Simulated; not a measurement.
## Li_i (void) (+1) in a 54-atom cell of BP (F-43m)

How does the lattice of BP (F-43m) respond to Li_i (void) at charge +1, and which states lie at the filling edge? The model is a cell of 54 host atoms with 1 Li put in.

Program: an electronic-structure code. Level of theory: plane-wave PAW DFT, r2SCAN; relaxation and single points of a defect supercell at fixed charge in a uniform background. Results are calculated unless marked as measured.

### 1. Starting point

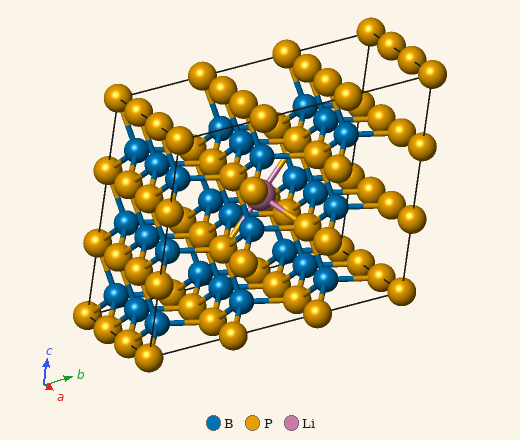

Start, viewed slightly off an axis; boron blue, phosphorus orange, lithium pink. Bonds to atoms that aren't drawn are left out. Some periodic images of atoms are drawn too.

The cell holds 55 atoms: 27 B, 27 P and 1 Li. Cell: a = 9.623 Å, b = 9.623 Å, c = 9.623 Å, α = 60.0°, β = 60.0°, γ = 60.0°. It derives from BP (space group F-43m). Nearest the centre at fractional (0.750, 0.083, 0.750): Li55 at 0.00 Å, B41 at 1.96 Å, B5 at 1.96 Å, B37 at 1.96 Å, B47 at 1.96 Å, P52 at 2.27 Å, P36 at 2.27 Å, P54 at 2.27 Å. The cell carries charge +1.

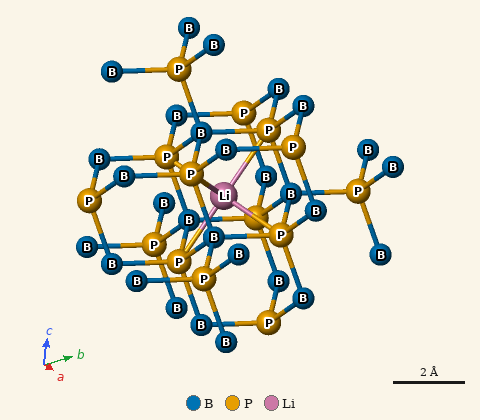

The atoms within 5 Å of the centre.

As a file:

```xyz
55
Lattice="0.0000 6.8046 6.8046 6.8046 0.0000 6.8046 6.8046 6.8046 0.0000" Properties=species:S:1:pos:R:3 pbc="T T T"
B     0.0000    0.0000    0.0000
P     3.4023    3.4023    3.4023
B     2.2682    2.2682    0.0000
P     5.6705    5.6705    3.4023
B     4.5364    4.5364    0.0000
P     7.9386    7.9386    3.4023
B     2.2682    0.0000    2.2682
P     5.6705    3.4023    5.6705
B     4.5364    2.2682    2.2682
P     7.9386    5.6705    5.6705
B     6.8046    4.5364    2.2682
P    10.2068    7.9386    5.6705
B     4.5364    0.0000    4.5364
P     7.9386    3.4023    7.9386
B     6.8046    2.2682    4.5364
P    10.2068    5.6705    7.9386
B     9.0727    4.5364    4.5364
P    12.4750    7.9386    7.9386
B     0.0000    2.2682    2.2682
P     3.4023    5.6705    5.6705
B     2.2682    4.5364    2.2682
P     5.6705    7.9386    5.6705
B     4.5364    6.8046    2.2682
P     7.9386   10.2068    5.6705
B     2.2682    2.2682    4.5364
P     5.6705    5.6705    7.9386
B     4.5364    4.5364    4.5364
P     7.9386    7.9386    7.9386
B     6.8046    6.8046    4.5364
P    10.2068   10.2068    7.9386
B     4.5364    2.2682    6.8046
P     7.9386    5.6705   10.2068
B     6.8046    4.5364    6.8046
P    10.2068    7.9386   10.2068
B     9.0727    6.8046    6.8046
P    12.4750   10.2068   10.2068
B     0.0000    4.5364    4.5364
P     3.4023    7.9386    7.9386
B     2.2682    6.8046    4.5364
P     5.6705   10.2068    7.9386
B     4.5364    9.0727    4.5364
P     7.9386   12.4750    7.9386
B     2.2682    4.5364    6.8046
P     5.6705    7.9386   10.2068
B     4.5364    6.8046    6.8046
P     7.9386   10.2068   10.2068
B     6.8046    9.0727    6.8046
P    10.2068   12.4750   10.2068
B     4.5364    4.5364    9.0727
P     7.9386    7.9386   12.4750
B     6.8046    6.8046    9.0727
P    10.2068   10.2068   12.4750
B     9.0727    9.0727    9.0727
P    12.4750   12.4750   12.4750
Li    5.6705   10.2068    5.6705
```

Screening for the image-charge correction: ε∞ = 9.31, ε0 = 9.42, computed on the host (DFPT, PBEsol, on the r2SCAN cell), and a cell off the functional's own equilibrium shifts the ionic part.

The cell's shortest repeat is 9.6 Å.

### 2. Relaxation, r2SCAN

Each atom starts 0.05 Å or so off its site in a random direction: a symmetric start keeps its symmetry, and would miss off-centre moves and Jahn–Teller distortions. Forces are taken on a 2×2×2 shifted mesh. The cell holds 1 electron fewer than the neutral one, with a uniform background that keeps it neutral on the whole.

qp1.relax/input.yaml reads:

```yaml
crystal:
  lattice:
    - [0.0, 2.26818541, 2.26818541]
    - [2.26818541, 0.0, 2.26818541]
    - [2.26818541, 2.26818541, 0.0]
  atoms:
    - { symbol: B, position: [0.0, 0.0, 0.0] }
    - { symbol: P, position: [0.75, 0.75, 0.75] }
  supercell: [3, 3, 3]
  defects: [{ interstitial: { symbol: Li, position: [0.75, 0.083333, 0.75] } }]
total_charge: 1
basis:
  ecutwfc: 500
  xc_grid: 2
hamiltonian:
  xc: r2scan
  pseudopotentials: { kind: paw, paw: { folder: soft_1 } }
kpoints:
  mp_grid: { grid: [2, 2, 2], shift: [0.5, 0.5, 0.5] }
scf:
  occupations: { method: fixed }
  max_iter: 100
output:
  forces: true
  charged_corrections: { epsilon: 9.31, static_epsilon: 9.42 }
relax:
  f_tol: 0.02
  max_steps: 80
  random_displacement: { amplitude: 0.05, seed: 1717 }
checkpoint:
  write: "../qp1.relax.run"
  compress: false
  write_wavefunctions: true
  write_every: 100000
```

The run is started by

```sh
$ dft run input.yaml --threads 4 --pin off --max-ram 7536MiB --backend cpu --events-out ev --progress --plain --runs-dir out
```

Numbers of over 12 decimals in the logs are rounded to 6 here.

The log of the run:

```text
[... repeated set-up lines and file paths are left out, and long positions are rounded to six places ...]
Engine: dft, aarch64-unknown-linux-gnu
Pseudopotentials: kind: paw
Pseudopotential: B, paw, valence charge 3, recommended cutoff 500 eV (meta_gga), soft_1/B.paw
Pseudopotential: P, paw, valence charge 5, recommended cutoff 500 eV (meta_gga), soft_1/P.paw
Pseudopotential: Li, paw, valence charge 3, recommended cutoff 500 eV (meta_gga), soft_1/Li.paw
Functional definition: r2SCAN
  parameter k0 = 0.174
  parameter k1 = 0.065
  parameter a1 = 4.9479
  exchange = r2scan_x(k0 = k0, k1 = k1, a1 = a1)
  correlation = r2scan_c
Crystal: 55 atoms, lattice volume = 630.129 Å³
Basis set: ecut = 500 eV, 16049 PW (Γ), exchange–correlation on 144×144×144 points (8 copies of the dense FFT grid, shifted against one another)
Bands: 164, of which v1, the nominal top of the filled ones, is band 109 counted from 1 (108 counted from 0)
Symmetry: 1 space group operations
k-points: 4 of 8 (time reversal used)
Non-local potential: B, projectors of the file, l = 0: 2, l = 1: 2, l = 2: 1
Non-local potential: P, projectors of the file, l = 0: 2, l = 1: 2, l = 2: 1
Non-local potential: Li, projectors of the file, l = 0: 3, l = 1: 2, l = 2: 1
PAW form: soft (Blöchl's): semilocal exchange-correlation on the pseudo side does not see the compensation charge
PAW frozen core: B, regenerated for the run's functional (the file was generated under x = pbe(κ = 0.804, μ = 0.219515), c = pbe(β = 0.066725))
PAW frozen core: P, regenerated for the run's functional (the file was generated under x = pbe(κ = 0.804, μ = 0.219515), c = pbe(β = 0.066725))
PAW one-centre angular grid: B, 302 points (default); XC on 223 of its mesh's 2233 points in the sphere
PAW one-centre angular grid: P, 302 points (default); XC on 160 Gauss nodes
PAW one-centre angular grid: Li, 302 points (default); XC on 295 of its mesh's 2161 points in the sphere
Initial density: superposition of atomic densities (chi_scale 0.1, normalization cell, long waves kept (reshape's long-wave potential 0.08 eV rms))
Initial wavefunctions: pseudopotential atomic-orbital guess
Functional: x = r2scan, c = r2scan; τ floored in thin density (d = 2e-4 eV/Å³)
SCF iter   1: F=—  HF=-24975.165894 eV  |F-HF|=—  |Δ(HF+E_count)|=         —  Δρ=8.79e-2  dr2=5.73e1  dr2_τ=5.85e0  ethr=3.10e-3  ⟨swp⟩=6.0  Hψ=2334  notcnv=0  defer=208
preconditioner: auto → Resta (q_TF=auto, 2.286 Å⁻¹)  ε∞=4.4  [insulator: Δε(μ)=2.030 eV  Ē_g=11.716 eV  n_scr=136 (ndim 8)  ℏωp=21.7 eV  f_vac=0.000  ε∞_Penn≈4.4]
SCF iter   2: F=—  HF=-24964.110343 eV  |F-HF|=—  |Δ(HF+E_count)|=    1.11e1  Δρ=4.36e-2  dr2=1.23e1  dr2_τ=2.55e-1  ethr=3.10e-3  ⟨swp⟩=3.0  Hψ=1170  notcnv=0  defer=207
SCF iter   3: F=—  HF=-24962.824838 eV  |F-HF|=—  |Δ(HF+E_count)|=    1.29e0  Δρ=8.87e-3  dr2=5.43e-1  dr2_τ=1.72e-2  ethr=3.10e-3  ⟨swp⟩=3.0  Hψ=829  notcnv=0  defer=206
SCF iter   4: F=—  HF=-24962.856167 eV  |F-HF|=—  |Δ(HF+E_count)|=   3.13e-2  Δρ=1.58e-3  dr2=1.23e-2  dr2_τ=8.06e-4  ethr=2.49e-4  ⟨swp⟩=2.2  Hψ=878  notcnv=0  defer=211
SCF iter   5: F=—  HF=-24962.860436 eV  |F-HF|=—  |Δ(HF+E_count)|=   4.27e-3  Δρ=3.42e-4  dr2=8.69e-4  dr2_τ=6.79e-5  ethr=5.65e-6  ⟨swp⟩=3.0  Hψ=888  notcnv=0  defer=212
SCF iter   6: F=—  HF=-24962.860380 eV  |F-HF|=—  |Δ(HF+E_count)|=   5.57e-5  Δρ=5.93e-5  dr2=2.41e-5  dr2_τ=1.76e-6  ethr=3.98e-7  ⟨swp⟩=3.0  Hψ=1283  notcnv=0  defer=212
SCF iter   7: F=-24962.860382 eV  HF=-24962.860382 eV  |F-HF|=2.88e-7  |Δ(HF+E_count)|=   2.43e-6  Δρ=9.50e-6  dr2=6.80e-7  dr2_τ=5.76e-8  ethr=4.59e-9  ⟨swp⟩=5.0  Hψ=2108  notcnv=0
SCF 1 converged in 7 iterations: F = -24962.860382 eV  dr2 = 6.80e-7
  greatest PAW one-centre occupation: 0.999 electrons in one spin orbital (limit 2), on the Li atom at site 54 (counted from 0), in its partial waves of l = 0
relax step   1: F+E_penalty+E_count = -24962.86038203 eV  Δ(F+E_penalty+E_count) = +0.000e0 eV  max|allowed force component| = 2.480e0 eV/Å  Δτ_max = 0.0000 Å  (7 SCF iters, dr2 threshold 1.00e-5 eV, accepted)
[... the SCF cycles and remarks between the steps are left out from here to the last step ...]
relax step   2: F+E_penalty+E_count = -24964.34269088 eV  Δ(F+E_penalty+E_count) = -1.482e0 eV  max|allowed force component| = 1.042e0 eV/Å  Δτ_max = 0.0703 Å  (5 SCF iters, dr2 threshold 1.00e-4 eV, accepted)
relax step   3: F+E_penalty+E_count = -24964.71872690 eV  Δ(F+E_penalty+E_count) = -3.760e-1 eV  max|allowed force component| = 3.950e-2 eV/Å  Δτ_max = 0.0455 Å  (4 SCF iters, dr2 threshold 6.78e-5 eV, accepted)
relax step   4: F+E_penalty+E_count = -24964.71872981 eV  Δ(F+E_penalty+E_count) = -2.914e-6 eV  max|allowed force component| = 3.929e-2 eV/Å  Δτ_max = 0.0000 Å  (4 SCF iters, accepted)
SCF iter   1: F=—  HF=-24964.719228 eV  |F-HF|=—  |Δ(HF+E_count)|=         —  Δρ=1.44e-4  dr2=1.33e-4  dr2_τ=5.77e-5  ethr=1.34e-6  ⟨swp⟩=4.0  Hψ=1296  notcnv=0  defer=212
SCF iter   2: F=—  HF=-24964.719243 eV  |F-HF|=—  |Δ(HF+E_count)|=   1.57e-5  Δρ=7.97e-5  dr2=3.37e-5  dr2_τ=2.66e-7  ethr=6.12e-8  ⟨swp⟩=3.0  Hψ=1124  notcnv=0  defer=212
SCF iter   3: F=—  HF=-24964.719034 eV  |F-HF|=—  |Δ(HF+E_count)|=   2.10e-4  Δρ=9.30e-6  dr2=3.97e-7  dr2_τ=2.50e-8  ethr=1.54e-8  ⟨swp⟩=2.0  Hψ=793  notcnv=0  defer=212
SCF iter   4: F=-24964.719034 eV  HF=-24964.719034 eV  |F-HF|=7.97e-9  |Δ(HF+E_count)|=   1.18e-7  Δρ=2.26e-6  dr2=2.65e-8  dr2_τ=1.23e-9  ethr=4.59e-11  ⟨swp⟩=5.0  Hψ=2176  notcnv=0
SCF 5 converged in 4 iterations: F = -24964.719034 eV  dr2 = 2.65e-8
relax step   5: F+E_penalty+E_count = -24964.71903379 eV  Δ(F+E_penalty+E_count) = -3.040e-4 eV  max|allowed force component| = 1.232e-2 eV/Å  Δτ_max = 0.0026 Å  (4 SCF iters, accepted)
NSCF: frozen V_eff on 4 k-points
the band table was solved once a step of the walk had ended and its energy, with any forces and stress, was formed, with the checks that follow a solve (3952 applications of the Hamiltonian). They found nothing against the state; [...]
iter 1 solved again at ethr=1.22e-11 eV; its pass at ethr=3.10e-3 eV (dr2=2.65e-8 eV) is discarded
SCF iter   1: F=—  HF=-24964.719034 eV  |F-HF|=—  |Δ(HF+E_count)|=         —  Δρ=2.26e-6  dr2=2.65e-8  dr2_τ=1.23e-9  ethr=1.22e-11  ⟨swp⟩=1.0  Hψ=1828  notcnv=0
SCF iter   2: F=-24964.719034 eV  HF=-24964.719034 eV  |F-HF|=4.08e-9  |Δ(HF+E_count)|=   6.48e-9  Δρ=1.39e-6  dr2=9.88e-9  dr2_τ=1.20e-10  ethr=1.21e-11  ⟨swp⟩=3.0  Hψ=1314  notcnv=0
SCF 6 converged in 2 iterations: F = -24964.719034 eV  dr2 = 9.88e-9
NSCF: frozen V_eff on 4 k-points
the band table was solved once a step of the walk had ended and its energy, with any forces and stress, was formed, with the checks that follow a solve (2432 applications of the Hamiltonian). They found nothing against the state; [...]
SCF converged after 2 iterations
Free energy (F): -24964.719034 eV
Harris-Foulkes:  -24964.719034 eV  (|F-HF|=4.08e-9)
Internal energy: -24964.719034 eV  (E = F + TS)
E sigma→0 (E₀):  -24964.719034 eV
Fermi energy:    9.079294 eV
--- Per-component energies (eV) ---
  E_band       = 452.557698
  E_kinetic    = 3271.232360
  E_local      = -1737.026774  (includes V_loc(G=0)·N_el)
  E_nonlocal   = 1028.014705
  E_hartree    = 500.631961
  E_xc         = -2743.887253
  E_vxc        = -2947.230305  (∫ρ·V_xc dr)
  E_paw        = -17456.726347  (= ΣΔE_a)
  E_vpaw       = -297.219865  (= ΣTr[D̂ρ^β])
  E_aug_tail   = 0.000148  (compensation charges beyond the density's cutoff)
  E_vtau       = 133.523732  (kinetic-family band-sum trace: ∫τ·v_τ [+ j·A + Jᵃ·Aᵃ] dr)
  E_ewald      = -7824.007154
  E_core_change = -2.950681  (= ΣΔE_core)
  E_smearing   = -0.000000  (= −TS)
  E_closure    = -0.000000  (closes the sum)
  E_deformation_potential = 16.506197  (in the stress; not in F)
  Σ components = -24964.719034   (vs F -24964.719034, Δ=0.00e0)
--- Forces (eV/Å), atoms counted from 1 ---
  atom   1  B     -0.00269316    -0.00186978    -0.00161890
  atom   2  P      0.00027097     0.00032360    -0.00042808
  [... 2 atoms left out ...]
  atom   5  B     -0.00547495     0.00045001     0.00132045
  [... 16 atoms left out ...]
  atom  22  P      0.00495227     0.00491373     0.00061158
  [... 1 atom left out ...]
  atom  24  P     -0.00091116     0.00125910     0.00044779
  [... 11 atoms left out ...]
  atom  36  P      0.00336183     0.00329821     0.00446003
  atom  37  B      0.00240159     0.00517615    -0.00568145
  [... 3 atoms left out ...]
  atom  41  B     -0.00412801    -0.00127806     0.00024072
  [... 5 atoms left out ...]
  atom  47  B      0.00019079    -0.00625251     0.00498392
  [... 4 atoms left out ...]
  atom  52  P      0.00682285     0.00257254     0.00096240
  [... 1 atom left out ...]
  atom  54  P      0.00333903    -0.00216531     0.00022133
  atom  55  Li    -0.01230159    -0.00366621     0.00028611
  max |Σ_I F_I| component: 2.67e-3 eV/Å
--- Charged-cell corrections in eV (Makov–Payne, q = +1.000 e, ε = 9.420) ---
  F (periodic)     = -24964.719034  (uncorrected; the corrections below are reported, never added to it)
  E_corr1          = +0.257494  (monopole, q²α_M/2εL)
  F Makov-Payne    = -24964.461540  (F + E_corr1; no measured alignment; for a localised charge, not one spread in a band: unchecked)
  no potential alignment in this run, which stands beside a crystal: run the host's input off dft write-host-input, and read the two finished runs by dft place-levels (neither reads a slab, a wire or a sheet, whose cell leaves a vacuum)
--- Band table (eV) ---
  k-point 0: bands = ["-38.3256", "-6.8301", "-5.8081", "-5.1720", [... 156 left out ...] "15.7769", "15.7770", "15.8052", "16.8506"]
  k-point 1: bands = ["-38.3256", "-6.4839", "-6.1415", "-5.7977", [... 156 left out ...] "15.7506", "15.8220", "15.9012", "15.9302"]
  [... further k-points left out ...]
--- Relaxed structure (5 steps of the walk, 5 accepted, 0 SCFs on fresh bases) ---
  F+E_penalty+E_count = -24964.71903379 eV   max|allowed force component| = 1.232e-2 eV/Å
  atoms:
    - { symbol: B, position: [0.000598, 0.000749, 0.000336] }
    - { symbol: P, position: [0.249931, 0.250308, 0.249681] }
    [... 2 atoms left out ...]
    - { symbol: B, position: [0.005916, -0.001799, 0.664279] }
    [... 16 atoms left out ...]
    - { symbol: P, position: [0.579458, 0.253809, 0.579185] }
    [... 1 atom left out ...]
    - { symbol: P, position: [0.579452, 0.253942, 0.920017] }
    [... 11 atoms left out ...]
    - { symbol: P, position: [0.579438, 0.913107, 0.919886] }
    - { symbol: B, position: [0.664520, -0.001793, 0.005655] }
    [... 3 atoms left out ...]
    - { symbol: B, position: [0.664417, -0.001893, 0.664193] }
    [... 5 atoms left out ...]
    - { symbol: B, position: [0.664520, 0.339586, 0.664296] }
    [... 4 atoms left out ...]
    - { symbol: P, position: [0.920138, 0.913127, 0.579192] }
    [... 1 atom left out ...]
    - { symbol: P, position: [0.920276, 0.913120, 0.919993] }
    - { symbol: Li, position: [0.749796, 0.083602, 0.749739] }
```

Run time: 2.3 min. Hardware: 4 threads of Arm Neoverse V1, shared host; peak memory 3 GiB.

Relaxation path:

```
step  energy less that of the first step (eV)  largest force component (eV/Å)
   1                                   0.0000                          2.4803
   2                                  -1.4823                          1.0415
   3                                  -1.8583                          0.0395
   4                                  -1.8583                          0.0393
   5                                  -1.8587                          0.0123
```

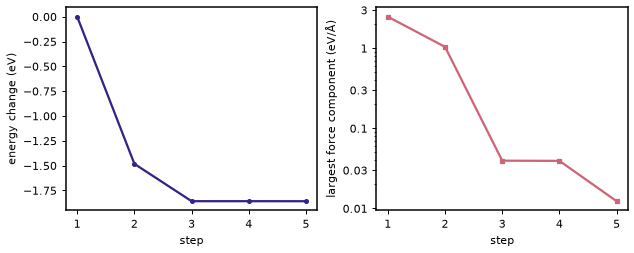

Energy and largest force along the relaxation.

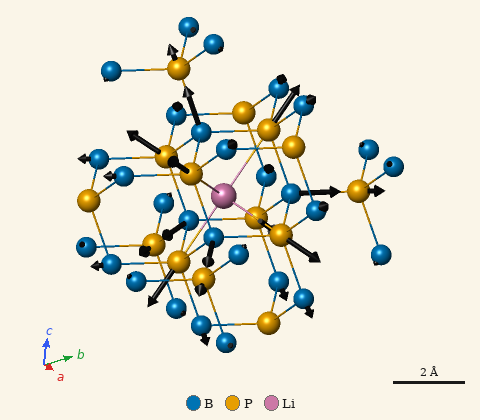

Displacements in the relaxation from the typed sites near the centre, exaggerated, the mean shift taken out; the longest in the cell stands for 0.05 Å.

The atoms that moved most (Å, from the sites as typed, ahead of the random displacement, the mean shift of all atoms taken out):

```csv
atom,dx,dy,dz,length
P24,0.051,0.000,0.000,0.051
P36,-0.001,-0.001,-0.051,0.051
P54,0.000,0.051,0.000,0.051
P40,0.000,0.000,0.051,0.051
P22,-0.001,-0.051,-0.001,0.051
P52,-0.051,-0.001,-0.001,0.051
B41,-0.028,-0.028,-0.028,0.049
B47,0.028,-0.027,0.028,0.048
```

The largest force component ends at 0.0123 eV/Å, within the tolerance of 0.02 eV/Å. The energy fell by 1.86 eV, counted from the randomly displaced start.

Neighbours of Li55 at the end:

```csv
atom,distance (Å)
B37,2.011
B47,2.011
B5,2.012
B41,2.015
P24,2.318
P54,2.319
P40,2.319
P36,2.319
P22,2.320
P52,2.321
```

(Continued in part 2 of 2.)

[Logs are printed without paths, hosts, clocks, repeated set-up lines and the standing remarks that a program may print on its own settings, such as how far it seeks lower states.]

[Hosts, paths, dates, database ids (printed as entryN), source tags and the programs' standing remarks are cut or masked in the printed files.]

[A defect's name tells the site on which it was built; relaxed atoms can leave that site.]

[For some hosts the program warned that the k-mesh of the response run may be too coarse for force constants and the static dielectric constant; such warnings are not shown here.]
